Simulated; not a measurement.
CH3Cl3STi: geometry relaxation

System: CH3Cl3STi, SMILES C[S][Ti]([Cl])([Cl])[Cl].
Method: RKS PBE-D4/def2-SVP.

The geometry: force-field start. Figures and captions count atoms from 1; the log counts them from 0 in places.

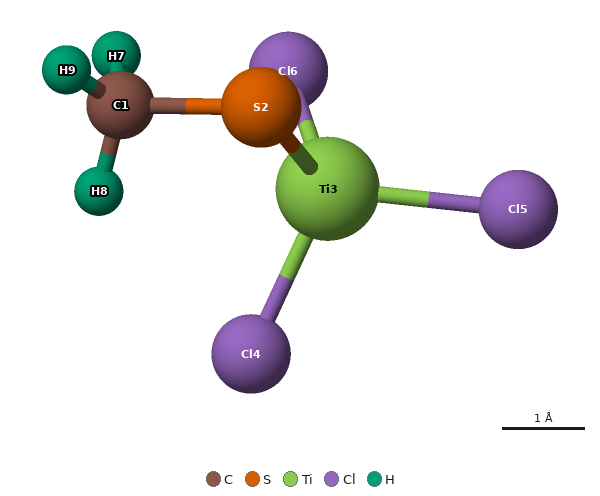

Figure 1. The starting structure (ball-and-stick view, seen at a tilt; atoms are numbered from 1 in the order of the input). Sticks mark near contacts. Bond lengths as drawn: Cl–Ti 2.24 to 2.35 Å, C–H 1.05 to 1.14 Å, C–S 1.80 Å and S–Ti 2.43 Å.

## Input file
```yaml
crystal:
  periodic: [false, false, false]
  atoms:
    - {symbol: C, position_ang: [0.139600, -1.473300, 0.795500]}
    - {symbol: S, position_ang: [1.428500, -0.660100, -0.164300]}
    - {symbol: Ti, position_ang: [0.035400, 1.235800, -0.764200]}
    - {symbol: Cl, position_ang: [-1.726500, 0.526000, -1.956800]}
    - {symbol: Cl, position_ang: [1.317100, 2.697900, -2.085400]}
    - {symbol: Cl, position_ang: [-0.628700, 2.351100, 1.186900]}
    - {symbol: H, position_ang: [-0.190700, -0.750700, 1.611400]}
    - {symbol: H, position_ang: [-0.735400, -1.600000, 0.109100]}
    - {symbol: H, position_ang: [0.449200, -2.372900, 1.250800]}
basis:
  gaussian: {orbitals: def2-SVP}
hamiltonian: {xc: pbe, dispersion: d4}
relax: {f_tol: 0.03, max_steps: 200}
```

Run on 8 threads of Arm Neoverse V2, 23 GiB of memory available, shared host.

Run as:
```bash
dft run in.yaml --threads 8 --pin off --events-out ev --progress --plain --max-ram 18278MiB
```

## The program's output
```
Functional definition: PBE
  name "PBE"
  cite "Perdew, Burke & Ernzerhof, Phys. Rev. Lett. 77, 3865 (1996) doi:10.1103/PhysRevLett.77.3865"
  parent pbe
  parameter kappa = 0.804
  parameter beta = 0.06672455060314922
  exchange = pbe_x(kappa = kappa, mu = beta*pi^2/3)
  correlation = pbe_c(beta = beta)
1502 factors; their error is unknown
mean field evaluation 1: about -72559.3073 eV, gradient 4.6e1 eV
mean field evaluation 2: about -72352.5998 eV, gradient 3.0e2 eV
mean field evaluation 4: about -72522.0619 eV, gradient 1.5e2 eV
mean field evaluation 8: about -72564.5365 eV, gradient 1.1e-1 eV
mean field -72564.53658600 eV, -2666.6975335261 hartree, gradient 1.3e-5 eV, S^2 0.000000; 0 other end points of the search recorded, 0 dependent functions left out
the calculation of the forces begins
reference -72564.53668282 eV, -2666.6975370840 hartree; 49, 49 occupied and 83, 83 virtual orbitals, 1502 factors
relax step   1: F+E_penalty+E_count = -72564.87895556 eV  Δ(F+E_penalty+E_count) = +0.000e0 eV  max|allowed force component| = 2.616e0 eV/Å  Δτ_max = 0.0000 Å  (52 SCF iters, accepted)
these checks for a lower state are left out or cut short: starts, cluster_reference, orbital_swaps, neighbouring_geometries, increment
1502 factors; their error is unknown
mean field evaluation 16: about -72565.2232 eV, gradient 1.1e-1 eV
mean field -72565.22322623 eV, -2666.7227670889 hartree, gradient 1.4e-5 eV, S^2 0.000000; 0 other end points of the search recorded, 0 dependent functions left out
the calculation of the forces begins
reference -72565.22332187 eV, -2666.7227706036 hartree; 49, 49 occupied and 83, 83 virtual orbitals, 1502 factors
relax step   2: F+E_penalty+E_count = -72565.59231510 eV  Δ(F+E_penalty+E_count) = -7.134e-1 eV  max|allowed force component| = 9.501e-1 eV/Å  Δτ_max = 0.1997 Å  (37 SCF iters, accepted)
these checks for a lower state are left out or cut short: starts, cluster_reference, orbital_swaps, neighbouring_geometries, increment
1502 factors; their error is unknown
mean field -72565.24534938 eV, -2666.7235800997 hartree, gradient 1.8e-5 eV, S^2 0.000000; 0 other end points of the search recorded, 0 dependent functions left out
the calculation of the forces begins
reference -72565.24544503 eV, -2666.7235836147 hartree; 49, 49 occupied and 83, 83 virtual orbitals, 1502 factors
relax step   3: F+E_penalty+E_count = -72565.61632695 eV  Δ(F+E_penalty+E_count) = -2.401e-2 eV  max|allowed force component| = 2.686e-1 eV/Å  Δτ_max = 0.0543 Å  (33 SCF iters, accepted)
these checks for a lower state are left out or cut short: starts, cluster_reference, orbital_swaps, neighbouring_geometries, increment
1502 factors; their error is unknown
mean field evaluation 32: about -72565.2495 eV, gradient 3.5e-4 eV
mean field -72565.24954044 eV, -2666.7237341184 hartree, gradient 9.9e-6 eV, S^2 0.000000; 0 other end points of the search recorded, 0 dependent functions left out
the calculation of the forces begins
reference -72565.24963609 eV, -2666.7237376336 hartree; 49, 49 occupied and 83, 83 virtual orbitals, 1502 factors
relax step   4: F+E_penalty+E_count = -72565.61930908 eV  Δ(F+E_penalty+E_count) = -2.982e-3 eV  max|allowed force component| = 8.598e-2 eV/Å  Δτ_max = 0.0207 Å  (33 SCF iters, accepted)
these checks for a lower state are left out or cut short: starts, cluster_reference, orbital_swaps, neighbouring_geometries, increment
1502 factors; their error is unknown
mean field -72565.25022767 eV, -2666.7237593736 hartree, gradient 2.5e-5 eV, S^2 0.000000; 0 other end points of the search recorded, 0 dependent functions left out
the calculation of the forces begins
reference -72565.25032334 eV, -2666.7237628893 hartree; 49, 49 occupied and 83, 83 virtual orbitals, 1502 factors
relax step   5: F+E_penalty+E_count = -72565.61975644 eV  Δ(F+E_penalty+E_count) = -4.474e-4 eV  max|allowed force component| = 6.652e-3 eV/Å  Δτ_max = 0.0126 Å  (32 SCF iters, accepted)
1502 factors; their error is unknown
mean field evaluation 64: about -72565.2502 eV, gradient 2.1e-5 eV
```

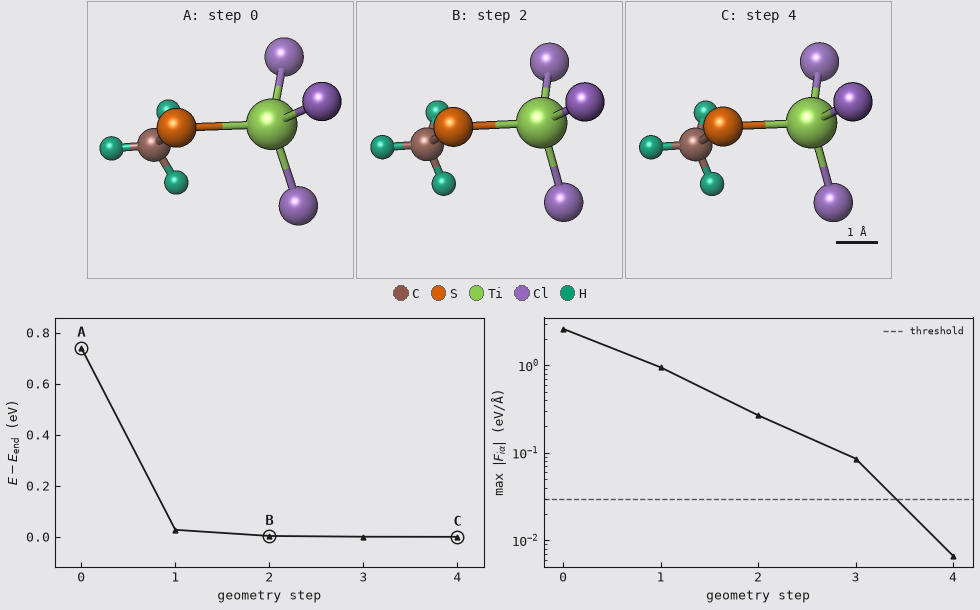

Figure 2. Frames of the relaxation (ball-and-stick view, seen at a tilt) above the curves, on which the letters mark them (the first geometry is step 0 here and step 1 in the log).

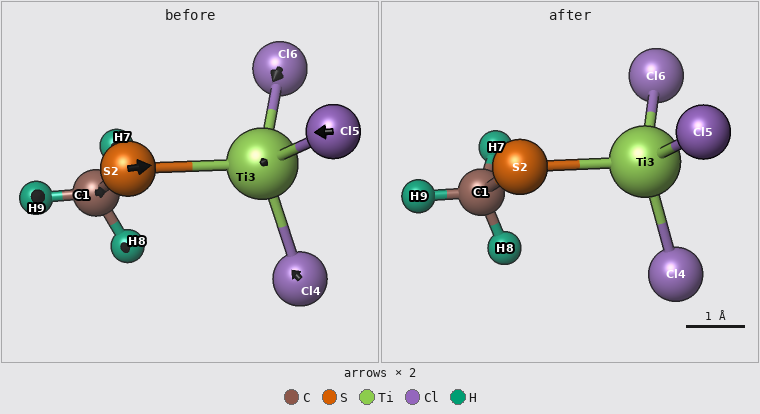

Figure 3. Before (left) and after (right) the relaxation, at one scale (ball-and-stick view, seen at a tilt). The black arrows give the displacements, magnified 2 times. The atom that moves furthest after the best rigid fit is S2 (0.22 Å). By element the largest moves are S 0.22 Å, Cl 0.17 Å, H 0.17 Å, C 0.10 Å, Ti 0.07 Å. Distances before and after: S2–Ti3 2.428 → 2.249 Å, Ti3–Cl5 2.351 → 2.175 Å, Ti3–Cl6 2.343 → 2.192 Å, C1–H9 1.055 → 1.107 Å. Among the angles that change: S2–C1–H9 113.9° → 106.9°, Cl4–Ti3–Cl5 109.0° → 114.1°, C1–S2–Ti3 94.2° → 98.8°. The energy falls by 0.741 eV in 4 geometry steps. The largest force component goes from 2.6 to 0.0067 eV/Å. (Atoms are counted from 1 in the order of the input.)

```
mean field -72565.25022767 eV, -2666.7237593736 hartree, gradient 2.5e-5 eV, S^2 0.000000; 1 other end points of the search recorded, 0 dependent functions left out
the calculation of the forces begins
reference -72565.25032334 eV, -2666.7237628893 hartree; 49, 49 occupied and 83, 83 virtual orbitals, 1502 factors
Total energy: -72565.61985211 eV, -2666.7373428213 hartree
Atom 0 at     0.077954    -1.396183     0.786901 Å, force     0.002021    -0.006652     0.001728 eV/Å
Atom 1 at     1.323814    -0.476667    -0.209830 Å, force    -0.005236     0.006443    -0.002841 eV/Å
Atom 2 at     0.065889     1.296490    -0.784184 Å, force     0.004403    -0.004117     0.000614 eV/Å
Atom 3 at    -1.677842     0.511514    -1.855143 Å, force    -0.003651    -0.001981    -0.000973 eV/Å
Atom 4 at     1.361867     2.552242    -1.999010 Å, force     0.004131    -0.001865     0.000036 eV/Å
Atom 5 at    -0.592017     2.233609     1.084823 Å, force    -0.002533     0.002534     0.003621 eV/Å
Atom 6 at    -0.255027    -0.782876     1.646229 Å, force     0.000095     0.000824    -0.000301 eV/Å
Atom 7 at    -0.790488    -1.670133     0.157374 Å, force     0.001045     0.001730    -0.000043 eV/Å
Atom 8 at     0.574351    -2.314195     1.155839 Å, force    -0.000275     0.003085    -0.001841 eV/Å
Dipole moment:    -0.043469    -0.337304     0.213235 e Å
```

## Trajectory as extended XYZ (Å, eV, eV/Å), 5 frames, from step=1 to step=5
```
9
Properties=species:S:1:pos:R:3:forces:R:3 step=1 energy=-72564.87896
C     0.1396   -1.4733    0.7955   -1.9557   2.6163  -0.1570
S     1.4285   -0.6601   -0.1643   -0.2646   1.5351  -0.7723
Ti    0.0354    1.2358   -0.7642    1.0214   0.8432   0.0455
Cl   -1.7265    0.5260   -1.9568    0.7103   0.1696   0.6042
Cl    1.3171    2.6979   -2.0854   -1.0602  -1.3411   1.1586
Cl   -0.6287    2.3511    1.1869    0.4668  -0.9948  -1.4298
H    -0.1907   -0.7507    1.6114    0.1971  -0.6864  -0.4500
H    -0.7354   -1.6000    0.1091    0.1816  -0.4211   0.4172
H     0.4492   -2.3729    1.2508    0.7033  -1.7208   0.5837
9
Properties=species:S:1:pos:R:3:forces:R:3 step=2 energy=-72565.59232
C     0.0964   -1.4141    0.7864   -0.9501   0.4240   0.2892
S     1.3192   -0.5002   -0.2131    0.3827  -0.1326  -0.0445
Ti    0.0985    1.2854   -0.7843   -0.3089   0.2073   0.0477
Cl   -1.6413    0.5212   -1.8772    0.0027  -0.0146   0.0475
Cl    1.3011    2.6082   -2.0172    0.1151  -0.0128  -0.0132
Cl   -0.5751    2.2294    1.0857    0.0356  -0.0779  -0.0947
H    -0.2506   -0.7796    1.6443    0.1710  -0.2133  -0.3093
H    -0.7983   -1.6615    0.1618    0.3139  -0.0231   0.1652
H     0.5386   -2.3349    1.1966    0.2380  -0.1571  -0.0877
9
Properties=species:S:1:pos:R:3:forces:R:3 step=3 energy=-72565.61633
C     0.0816   -1.3858    0.7799   -0.2686  -0.0587   0.1704
S     1.3357   -0.4966   -0.2140    0.1264   0.0678  -0.0758
Ti    0.0820    1.2808   -0.7790   -0.0413   0.0362  -0.0390
Cl   -1.6635    0.5033   -1.8495   -0.0182  -0.0173  -0.0120
Cl    1.3363    2.5705   -2.0002    0.0359  -0.0070  -0.0002
Cl   -0.5878    2.2063    1.0891    0.0006   0.0187   0.0376
H    -0.2559   -0.7628    1.6355    0.0578  -0.0454  -0.0832
H    -0.7952   -1.6535    0.1536    0.0892   0.0035   0.0308
H     0.5553   -2.3084    1.1676    0.0182   0.0023  -0.0288
9
Properties=species:S:1:pos:R:3:forces:R:3 step=4 energy=-72565.61931
C     0.0772   -1.3921    0.7860   -0.0044  -0.0860   0.0398
S     1.3250   -0.4831   -0.2138    0.0003   0.0398  -0.0191
Ti    0.0699    1.2946   -0.7858    0.0063  -0.0191  -0.0001
Cl   -1.6724    0.5071   -1.8575   -0.0046   0.0049   0.0011
Cl    1.3556    2.5632   -1.9989    0.0062  -0.0116   0.0036
Cl   -0.5868    2.2232    1.0875   -0.0069   0.0076   0.0047
H    -0.2565   -0.7782    1.6441    0.0087   0.0255   0.0068
H    -0.7935   -1.6697    0.1616   -0.0004   0.0105  -0.0243
H     0.5700   -2.3113    1.1597   -0.0051   0.0284  -0.0124
9
Properties=species:S:1:pos:R:3:forces:R:3 step=5 energy=-72565.61976
C     0.0780   -1.3962    0.7869    0.0020  -0.0067   0.0017
S     1.3238   -0.4767   -0.2098   -0.0052   0.0064  -0.0028
Ti    0.0659    1.2965   -0.7842    0.0044  -0.0041   0.0006
Cl   -1.6778    0.5115   -1.8551   -0.0037  -0.0020  -0.0010
Cl    1.3619    2.5522   -1.9990    0.0041  -0.0019   0.0000
Cl   -0.5920    2.2336    1.0848   -0.0025   0.0025   0.0036
H    -0.2550   -0.7829    1.6462    0.0001   0.0008  -0.0003
H    -0.7905   -1.6701    0.1574    0.0010   0.0017   0.0000
H     0.5744   -2.3142    1.1558   -0.0003   0.0031  -0.0018
```

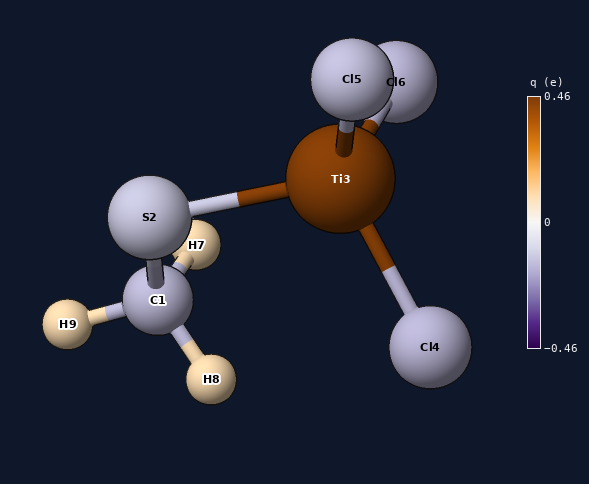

Figure 4. Mulliken charges, as the colour of each atom (ball-and-stick view, seen at a tilt; atoms are numbered from 1 in the order of the input). By element: C −0.15, S −0.12, Ti +0.44, Cl −0.16 to −0.14 and H +0.09 to +0.10 e.

## Results in brief

- outcome: converged
- total energy: −72565.6199 eV
- mean-field energy: −72565.2503 eV
- dispersion energy: −0.3695 eV
- SCF solution under orbital rotations: stable
- largest force (length of the vector) at the end: 0.009 eV/Å
- dipole moment: 1.93 D
- wall time: 7.5 s (CPU time 48 s)
- peak memory: 0.25 GiB
